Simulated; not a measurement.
# Na on Al (Aluminum) (100)

This session takes Al (Aluminum) and sets out to prepare the clean (100) slab, then find where and how strongly Na adsorbs.

Computed with an electronic-structure code (DFT PBE, scalar-relativistic, plane waves, PAW, unless a step's input says otherwise).

3 further runs of the same task are left out: 3 set aside as unsound or not needed.

## (1) The system as given

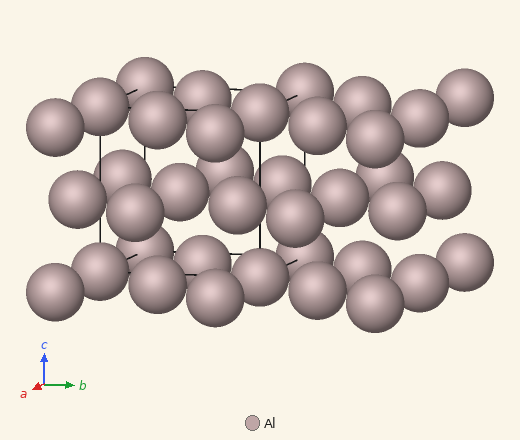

Start, viewed slightly off an axis; aluminium light grey. 2×2×1 cells are drawn. Atoms on the faces are drawn again on the opposite ones. The cell drawn here is the conventional one.

Coordinates:

```
Al
1.0
     0.00000    2.02073    2.02073
     2.02073    0.00000    2.02073
     2.02073    2.02073    0.00000
Al
1
Direct
  0.00000 0.00000 0.00000
```

This cell was relaxed beforehand with the same method: volume 16.50 Å³/atom, gap on the mesh none (metal).

## (2) The slab

Miller indices refer to the conventional cell of the relaxed bulk, Fm-3m (No. 225): a = 4.041 Å, b = 4.041 Å, c = 4.041 Å, α = 90.00°, β = 90.00°, γ = 90.00°.

A (100) slab, 6.1 Å thick as cut, with 17 Å of vacuum; its outer planes are Al (top) and Al (bottom).

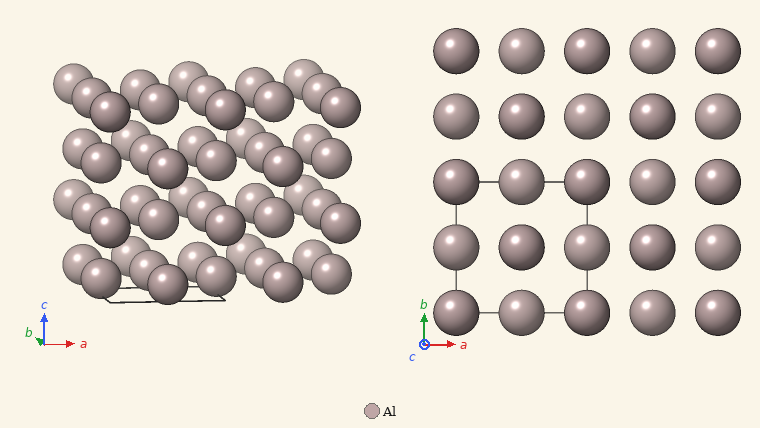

The slab as cut, seen from the side (left, normal up) and from above (right); aluminium light grey. 2×2 surface cells are drawn, with atoms on the cell's edges repeated; the outline under the slab is one cell, and the vacuum is left out.

## (3) Relaxing the clean slab

Contents of input.yaml:

```yaml
crystal:
  lattice:
    - [4.0414568106, 0.0, 0.0]
    - [0.0, 4.0414568106, 0.0]
    - [0.0, 0.0, 23.0621852159]
  atoms:
    - { symbol: Al, position: [0.0, 0.5, 0.3685687163] }
    - { symbol: Al, position: [0.5, 0.0, 0.3685687163] }
    - { symbol: Al, position: [0.5, 0.5, 0.4561895721] }
    - { symbol: Al, position: [0.0, 0.0, 0.4561895721] }
    - { symbol: Al, position: [0.0, 0.5, 0.5438104279] }
    - { symbol: Al, position: [0.5, 0.0, 0.5438104279] }
    - { symbol: Al, position: [0.5, 0.5, 0.6314312837] }
    - { symbol: Al, position: [0.0, 0.0, 0.6314312837] }
basis:
  ecutwfc: 420
kpoints:
  mp_grid: { grid: [7, 7, 1] }
hamiltonian:
  xc: pbe
scf:
  occupations: { method: gaussian, width: 0.1 }
output:
  forces: true
  eigenvalues: true
  write_density: true
  write_potential: true
  elf: true
  volumetric_format: npy
relax:
  adjacent_minimum: "off"
  f_tol: 0.03
  max_steps: 70
  constraints: [{ sites: [0, 1, 2, 3] }]
efield:
  axis: 3
  dipole_correction: true
```

Launch:

```sh
$ dft run input.yaml --threads 1 --pin off --max-ram 2560MiB --backend cpu --events-out ev --progress --plain --runs-dir out
```

What it wrote:

```text
Warning: RAYON_NUM_THREADS=1 ignored (pool sized by the plan → 1); use --threads N
Engine: dft, x86_64-unknown-linux-gnu
Pseudopotentials: kind: paw
Pseudopotential: Al, paw, valence charge 3, recommended cutoff 420 eV (normal), Al.paw
Functional definition: PBE
  parameter kappa = 0.804
  parameter beta = 0.06672455060314922
  exchange = pbe_x(kappa = kappa, mu = beta*pi^2/3)
  correlation = pbe_c(beta = beta)
Crystal: 8 atoms, lattice volume = 376.683 Å³
Basis set: ecut = 420 eV, 7389 PW (Γ), exchange–correlation on 60×60×320 points (8 copies of the dense FFT grid, shifted against one another)
Bands: 20, of which v1, the nominal top of the filled ones, is band 12 counted from 1 (11 counted from 0)
Symmetry: 16 space group operations
k-points: 10 of 49
Non-local potential: Al, projectors of the file, l = 0: 2, l = 1: 2, l = 2: 1
PAW form: soft (Blöchl's): semilocal exchange-correlation on the pseudo side does not see the compensation charge
PAW one-centre angular grid: Al, 110 points (default); XC on 64 Gauss nodes
Initial density: superposition of atomic densities (neutral atoms: chi_scale 0, normalization atom), corrected by the library's trained network
Initial wavefunctions: pseudopotential atomic-orbital guess
Functional: x = pbe(κ = 0.804, μ = 0.2195149727645171), c = pbe(β = 0.06672455060314922)
SCF iter   1: F=—  HF=-4298.029321 eV  |F-HF|=—  |Δ(HF+E_count)|=         —  Δρ=1.22e-3  dr2=1.76e-2  ethr=1.77e-3  p=0.000 e·Å  D=2.13e-14 V/Å  ΔV_dip=-0.00 eV  dr2_dipole=2.69e-8  V_vac-E_F(+/−)=4.12/4.12 eV  ⟨swp⟩=9.0  Hψ=1423  notcnv=0
efield: sawtooth ramp at fractional position 0.9500 (placed from the atoms, in the widest stretch of the axis that holds none; the zero of the levels goes with the place), width 0.1000; the density the first Hamiltonian is built on has a dipole p = 0.000 e·Å; the dipole correction subtracts the counter field D = 2.13e-14 V/Å, which shifts the + side's vacuum level by -0.00 eV against the − side's; the planar-averaged density in the ramp window peaks in size at 2.9e-5 e/Å³
preconditioner: auto → LDOS  [insulator: Δε(μ)=0.126 eV  Ē_g=6.122 eV  σ=0.100 eV  W_gap=0.58  n_scr=32 (ndim 8)  ℏωp=9.4 eV  f_vac=0.521  D(μ)=5.22/eV (n_scr^D=22)  ε∞_Penn≈3.3  β→1.0]
SCF iter   2: F=—  HF=-4298.027485 eV  |F-HF|=—  |Δ(HF+E_count)|=   1.84e-3  Δρ=4.62e-4  dr2=2.21e-3  ethr=7.33e-5  p=0.000 e·Å  D=3.39e-5 V/Å  ΔV_dip=-0.00 eV  dr2_dipole=4.23e-7  V_vac-E_F(+/−)=4.24/4.24 eV  ⟨swp⟩=2.4  Hψ=394  notcnv=0  defer=2
SCF iter   3: F=—  HF=-4298.027725 eV  |F-HF|=—  |Δ(HF+E_count)|=   2.40e-4  Δρ=9.73e-5  dr2=1.34e-4  ethr=9.22e-6  p=-0.000 e·Å  D=-8.33e-6 V/Å  ΔV_dip=0.00 eV  dr2_dipole=9.28e-10  V_vac-E_F(+/−)=4.25/4.25 eV  ⟨swp⟩=2.7  Hψ=289  notcnv=0  defer=2
iter 4 did not close the SCF: its close was put off for the readings that it lacked (scf_convergence_deferred on its scf_iter line)
SCF iter   4: F=-4298.027758 eV  HF=-4298.027756 eV  |F-HF|=1.75e-6  |Δ(HF+E_count)|=   3.14e-5  Δρ=2.30e-5  dr2=4.41e-6  ethr=5.59e-7  p=-0.000 e·Å  D=-2.84e-8 V/Å  ΔV_dip=0.00 eV  dr2_dipole=1.33e-11  V_vac-E_F(+/−)=4.25/4.25 eV  ⟨swp⟩=2.5  Hψ=302  notcnv=0  defer=2
iter 5 did not close the SCF: its close was put off for the readings that it lacked (scf_convergence_deferred on its scf_iter line)
SCF iter   5: F=-4298.027760 eV  HF=-4298.027760 eV  |F-HF|=1.64e-7  |Δ(HF+E_count)|=   3.77e-6  Δρ=4.60e-6  dr2=1.93e-7  ethr=1.84e-8  p=-0.000 e·Å  D=-1.11e-6 V/Å  ΔV_dip=0.00 eV  dr2_dipole=5.83e-10  V_vac-E_F(+/−)=4.25/4.25 eV  ⟨swp⟩=2.3  Hψ=308  notcnv=0  defer=2
SCF iter   6: F=-4298.027760 eV  HF=-4298.027760 eV  |F-HF|=9.81e-9  |Δ(HF+E_count)|=   2.39e-7  Δρ=1.04e-6  dr2=8.52e-9  ethr=8.06e-10  p=-0.000 e·Å  D=-3.16e-7 V/Å  ΔV_dip=0.00 eV  dr2_dipole=1.10e-10  V_vac-E_F(+/−)=4.25/4.25 eV  ⟨swp⟩=16.1  Hψ=1820  notcnv=0
SCF 1 converged in 6 iterations: F = -4298.027760 eV  dr2 = 8.52e-9
relax step   1: F+E_penalty+E_count = -4298.02776028 eV  Δ(F+E_penalty+E_count) = +0.000e0 eV  max|allowed force component| = 1.048e-1 eV/Å  Δτ_max = 0.0000 Å  (6 SCF iters, dr2 threshold 2.25e-5 eV, accepted)
Initial density: handed on by an earlier stage of this run
Initial wavefunctions: those handed on with the density
iter 1 solved again at ethr=4.50e-4 eV; its pass at ethr=3.10e-3 eV (dr2=1.08e-1 eV) is discarded
SCF iter   1: F=—  HF=-4298.057082 eV  |F-HF|=—  |Δ(HF+E_count)|=         —  Δρ=1.75e-3  dr2=1.07e-1  ethr=4.50e-4  p=-0.000 e·Å  D=-3.51e-7 V/Å  ΔV_dip=0.00 eV  dr2_dipole=8.47e-3  V_vac-E_F(+/−)=4.26/4.26 eV  ⟨swp⟩=1.0  Hψ=963  notcnv=0  defer=18
efield: sawtooth ramp at fractional position 0.9500 (handed on by an earlier solve), width 0.1000; the density the first Hamiltonian is built on has a dipole p = -0.000 e·Å; the dipole correction subtracts the counter field D = -3.51e-7 V/Å, which shifts the + side's vacuum level by +0.00 eV against the − side's; the planar-averaged density in the ramp window peaks in size at 1.7e-7 e/Å³
preconditioner: auto → LDOS  [metal: Δε(μ)=0.032 eV  Ē_g=6.026 eV  σ=0.100 eV  W_gap=0.18  n_scr=32 (ndim 8)  ℏωp=9.4 eV  f_vac=0.513  D(μ)=4.98/eV (n_scr^D=10)  β→1.0]
SCF iter   2: F=—  HF=-4298.045431 eV  |F-HF|=—  |Δ(HF+E_count)|=   1.17e-2  Δρ=6.75e-4  dr2=8.71e-3  ethr=4.44e-4  p=0.002 e·Å  D=8.19e-4 V/Å  ΔV_dip=-0.02 eV  dr2_dipole=2.49e-3  V_vac-E_F(+/−)=4.25/4.27 eV  ⟨swp⟩=2.4  Hψ=269  notcnv=0  defer=18
SCF iter   3: F=—  HF=-4298.044686 eV  |F-HF|=—  |Δ(HF+E_count)|=   7.45e-4  Δρ=2.63e-4  dr2=2.18e-3  ethr=3.63e-5  p=0.002 e·Å  D=8.40e-4 V/Å  ΔV_dip=-0.02 eV  dr2_dipole=1.77e-4  V_vac-E_F(+/−)=4.24/4.26 eV  ⟨swp⟩=2.0  Hψ=270  notcnv=0  defer=18
SCF iter   4: F=—  HF=-4298.044521 eV  |F-HF|=—  |Δ(HF+E_count)|=   1.64e-4  Δρ=6.13e-5  dr2=5.96e-5  ethr=9.06e-6  p=0.001 e·Å  D=6.40e-4 V/Å  ΔV_dip=-0.01 eV  dr2_dipole=4.19e-6  V_vac-E_F(+/−)=4.24/4.25 eV  ⟨swp⟩=2.6  Hψ=282  notcnv=0  defer=18
SCF iter   5: F=—  HF=-4298.044551 eV  |F-HF|=—  |Δ(HF+E_count)|=   2.92e-5  Δρ=1.57e-5  dr2=3.71e-6  ethr=2.48e-7  p=0.001 e·Å  D=6.68e-4 V/Å  ΔV_dip=-0.02 eV  dr2_dipole=4.99e-7  V_vac-E_F(+/−)=4.24/4.26 eV  ⟨swp⟩=2.2  Hψ=325  notcnv=0  defer=18
SCF iter   6: F=—  HF=-4298.044551 eV  |F-HF|=—  |Δ(HF+E_count)|=   8.12e-7  Δρ=3.77e-6  dr2=2.80e-7  ethr=1.55e-8  p=0.001 e·Å  D=6.88e-4 V/Å  ΔV_dip=-0.02 eV  dr2_dipole=4.77e-8  V_vac-E_F(+/−)=4.24/4.26 eV  ⟨swp⟩=2.7  Hψ=303  notcnv=0  defer=18
iter 7 did not close the SCF: its close was put off until two iterations running show no level that it waits for move by more than its bar (scf_convergence_deferred on its scf_iter line)
SCF iter   7: F=-4298.044552 eV  HF=-4298.044552 eV  |F-HF|=8.04e-9  |Δ(HF+E_count)|=   1.33e-7  Δρ=7.35e-7  dr2=2.31e-8  ethr=4.17e-10  p=0.001 e·Å  D=7.05e-4 V/Å  ΔV_dip=-0.02 eV  dr2_dipole=2.83e-9  V_vac-E_F(+/−)=4.24/4.26 eV  ⟨swp⟩=18.1  Hψ=1709  notcnv=0
iter 8 did not close the SCF: its close was put off until two iterations running show no level that it waits for move by more than its bar (scf_convergence_deferred on its scf_iter line)
SCF iter   8: F=-4298.044552 eV  HF=-4298.044552 eV  |F-HF|=2.09e-9  |Δ(HF+E_count)|=   1.14e-8  Δρ=2.50e-7  dr2=7.12e-10  ethr=9.61e-11  p=0.001 e·Å  D=7.11e-4 V/Å  ΔV_dip=-0.02 eV  dr2_dipole=5.14e-12  V_vac-E_F(+/−)=4.24/4.26 eV  ⟨swp⟩=8.4  Hψ=1163  notcnv=0
SCF iter   9: F=-4298.044552 eV  HF=-4298.044552 eV  |F-HF|=5.18e-11  |Δ(HF+E_count)|=   2.48e-9  Δρ=4.89e-8  dr2=2.26e-11  ethr=2.96e-12  p=0.001 e·Å  D=7.12e-4 V/Å  ΔV_dip=-0.02 eV  dr2_dipole=3.84e-12  V_vac-E_F(+/−)=4.24/4.26 eV  ⟨swp⟩=6.3  Hψ=1061  notcnv=0
SCF 2 converged in 9 iterations: F = -4298.044552 eV  dr2 = 2.26e-11
relax step   2: F+E_penalty+E_count = -4298.04455153 eV  Δ(F+E_penalty+E_count) = -1.679e-2 eV  max|allowed force component| = 1.693e-2 eV/Å  Δτ_max = 0.1174 Å  (9 SCF iters, accepted)
WARN: The output density's exchange-correlation potential varies sharply where the density is thin. Do not read a vacuum level from v_tot or v_xc, or from such a field of the output density. On a cell that repeats whose density bears no net charge and no dipole along the vacuum's axis use v_es (v_loc + v_h of the components); under efield.dipole_correction with no amplitude use v_es + v_field, which holds any external_charges[].barrier, or the levels of the report's work_function block, which leave it out; under a non-zero efield.amplitude the vacuum is tilted and has no level; on a cell that repeats and bears such a dipole with no correction it is tilted too, and efield.dipole_correction with no amplitude gives each side of its ramp a level where efield: is served; in a cell that repeats whose density bears a net charge (total_charge, or a fill off its count) it is curved and has none; of a slab under crystal.periodic whose density bears no net charge use v_es, which has a level on each side, short of where the two are joined; of another it falls or rises all the way out and has none; of a slab beside external_charges read slab_vacuum_level instead, which it has where they leave it neutral. The grid or the basis barely resolves most such structure, and the values can differ between equally converged runs; as a rule a tighter scf.convergence.dr2_threshold does not remove it. Where the density itself ripples (under the LDA too) a higher basis.ecutwfc lessens it. The files hold the spikes' plane waves up to the density's cutoff. Files: v_tot_of_output_density and the like, and their columns of v_z.tsv (output.write_potential); v_xc_of_output_density and the like, and their columns of v_comp_z.tsv (output.write_potential_components). Measured: with its Gaussian average of σ = 0.25 Å subtracted twice, the exchange-correlation potential is over 0.1 eV at 8 of the grid points where the equally averaged density (valence and model cores) is under 1e-3 e/Å³, and 0.129 eV at the most among them, at an averaged density of 3.0e-8 e/Å³. The input density's (outcome.potential() and, of a run that writes arrays, v_tot and v_xc) is over 0.1 eV, so measured, at 2 points of its own thin density, 0.157 eV at the most. See output.write_potential in the manual, Limitations
SCF converged after 9 iterations
Free energy (F): -4298.044552 eV
Harris-Foulkes:  -4298.044552 eV  (|F-HF|=5.18e-11)
Internal energy: -4298.019883 eV  (E = F + TS)
E sigma→0 (E₀):  -4298.032217 eV
Entropy (-TS):   -0.024669 eV (-3.084 meV/atom)
Fermi energy:    0.108208 eV
Dipole field:    D = 0.000710 V/Å  (p = 0.001477 e·Å, saw-weighted, corrected)
Work function:   Φ+ = 4.2390 eV   Φ− = 4.2554 eV
Levels:          The Fermi level and band energies are counted from a zero that moves with the ramp; work functions are not
--- Per-component energies (eV) ---
  E_band       = -95.469297
  E_kinetic    = 170.584924
  E_local      = -4979.749171  (includes V_loc(G=0)·N_el)
  E_nonlocal   = 83.876323
  E_hartree    = 2440.853766
  E_xc         = -311.430373
  E_vxc        = -222.982096  (∫ρ·V_xc dr)
  E_paw        = -3738.187088  (= ΣΔE_a)
  E_vpaw       = -28.905942  (= ΣTr[D̂ρ^β])
  E_aug_tail   = -0.000017  (compensation charges beyond the density's cutoff)
  E_efield     = 0.000001  (sawtooth field / dipole correction)
  E_vefield    = -0.000804  (∫n·V_field dr)
  E_ewald      = 2036.031753
  E_smearing   = -0.024669  (= −TS)
  E_closure    = 0.000000  (closes the sum)
  Σ components = -4298.044552   (vs F -4298.044552, Δ=0.00e0)
--- Forces (eV/Å), atoms counted from 1 ---
  atom   1  Al     0.00000000    -0.00000000    -0.11236029
  atom   2  Al    -0.00000000    -0.00000000    -0.11236029
  atom   3  Al     0.00000000     0.00000000     0.13447593
  atom   4  Al     0.00000000     0.00000000     0.13447593
  atom   5  Al    -0.00000000     0.00000000    -0.00518648
  atom   6  Al    -0.00000000     0.00000000    -0.00518648
  atom   7  Al    -0.00000000    -0.00000000    -0.01692864
  atom   8  Al    -0.00000000     0.00000000    -0.01692864
  max |Σ_I F_I| component: 1.04e-6 eV/Å
--- Band table (eV; the first three rows and the last of 10) ---
  k-point 0: bands = ["-10.4748", "-9.1782", "-7.0407", "-4.3016", "-2.2990", "-2.2990", "-1.9768", "-1.1117", "-1.1117", "-0.9837", "-0.9451", "0.3578", "0.3941", "0.9033", "0.9033", "1.3836", "2.3488", "2.3856", "3.4371", "3.4573"]
  k-point 1: bands = ["-10.2906", "-8.9953", "-6.8598", "-4.1215", "-4.0167", "-2.7775", "-2.1299", "-1.8053", "-0.9426", "-0.7663", "-0.7148", "0.5023", "1.0722", "1.1259", "1.5531", "1.8300", "2.3237", "2.7240", "3.6169", "3.6226"]
  k-point 2: bands = ["-9.7392", "-8.4481", "-6.3182", "-5.9418", "-4.6808", "-3.5832", "-2.5921", "-1.6222", "-1.2915", "-0.4351", "-0.2674", "0.1326", "1.0364", "1.5789", "1.9418", "2.0286", "2.2925", "3.1237", "3.1352", "3.5081"]
  k-point 9: bands = ["-7.1939", "-5.9463", "-5.9325", "-5.9239", "-4.6892", "-4.6789", "-4.6675", "-3.8241", "-3.4361", "-2.6046", "-2.5860", "-1.4852", "-0.9703", "0.0957", "0.1080", "0.8336", "1.7098", "2.4177", "2.4369", "3.4999"]
--- Relaxed structure (2 steps of the walk, 2 accepted, 0 SCFs on fresh bases) ---
  F+E_penalty+E_count = -4298.04455153 eV   max|allowed force component| = 1.693e-2 eV/Å
  atoms:
    - { symbol: Al, position: [0.0, 0.5, 0.3685687163] }
    - { symbol: Al, position: [0.5, 0.0, 0.3685687163] }
    - { symbol: Al, position: [0.5, 0.5, 0.45618957209999994] }
    - { symbol: Al, position: [0.0, 0.0, 0.45618957209999994] }
    - { symbol: Al, position: [1.1913587319156021e-35, 0.5, 0.5469180824533231] }
    - { symbol: Al, position: [0.5, 1.7870380978734033e-35, 0.5469180824533231] }
    - { symbol: Al, position: [0.5, 0.5, 0.6365200401687835] }
    - { symbol: Al, position: [-2.0253098442565234e-34, -2.3827174638312042e-35, 0.6365200401687835] }
```

It took 5.5 s on 1 thread of AMD EPYC 9R05 (Zen 5), shared host; peak memory 0.5 GiB.

Step by step:

| step | E - E(step 1) (eV/cell) | largest force component (eV/Å) |
| --- | --- | --- |
| 1 | 0.0000 | 0.1048 |
| 2 | -0.0168 | 0.0169 |

Step 1 is the start.

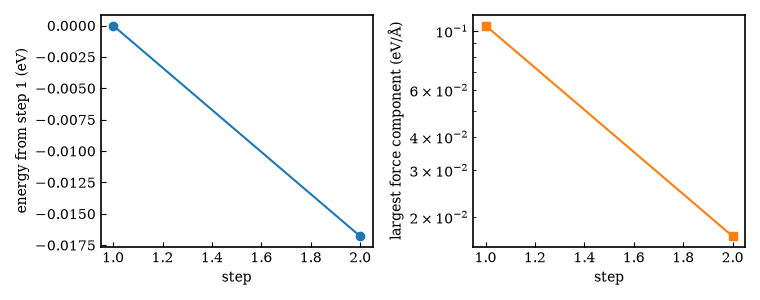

Energy and largest force along the relaxation.

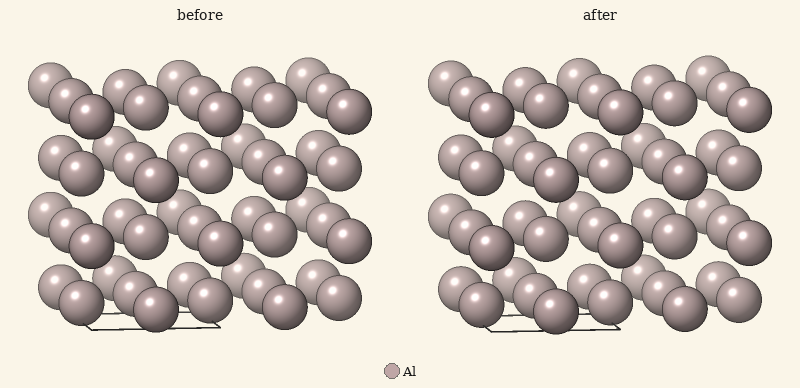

The structure before (left) and after (right) the relaxation, drawn at the same scale.

The cell repeats along c, and a dipole correction in the vacuum removes the field between the copies.

Atoms 1, 2, 3, 4, counted from 1, stay fixed.

From the log: work function 4.24 eV (top face), 4.26 eV (bottom face).

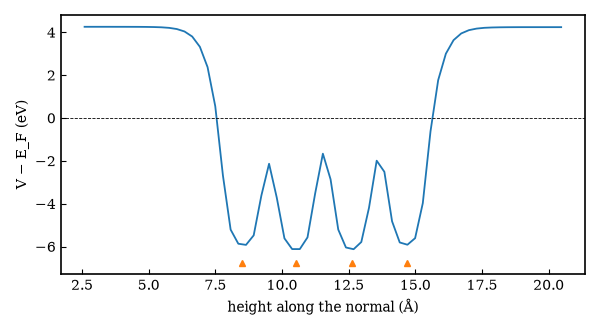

Plane-averaged electrostatic potential energy of an electron across the slab, counted from the Fermi level; triangles mark the atomic planes. The flat parts are the vacuum levels.

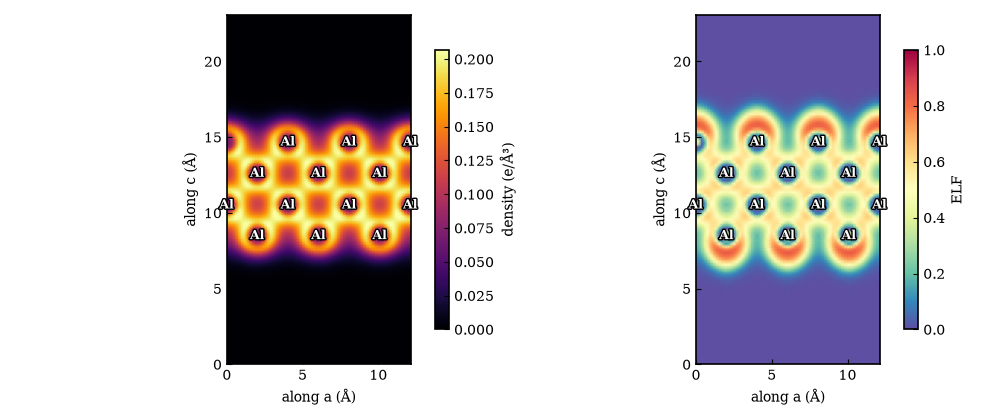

Density (left) and ELF (right) in a lattice plane of the grid's cell (edges 4.04 and 23.06 Å, at 0.000 of the third edge), which holds Al. Only atoms in the plane are labelled. Both are smooth fields of the valence electrons: close to the nuclei they are not physical.

The highest ELF values outside the cores: 0.84 beside Al, off the lines to its neighbours, 1.1 Å from Al; 0.82 on the Al–Al line, 1.0 Å from Al.

(Continued in part 2 of 4.)
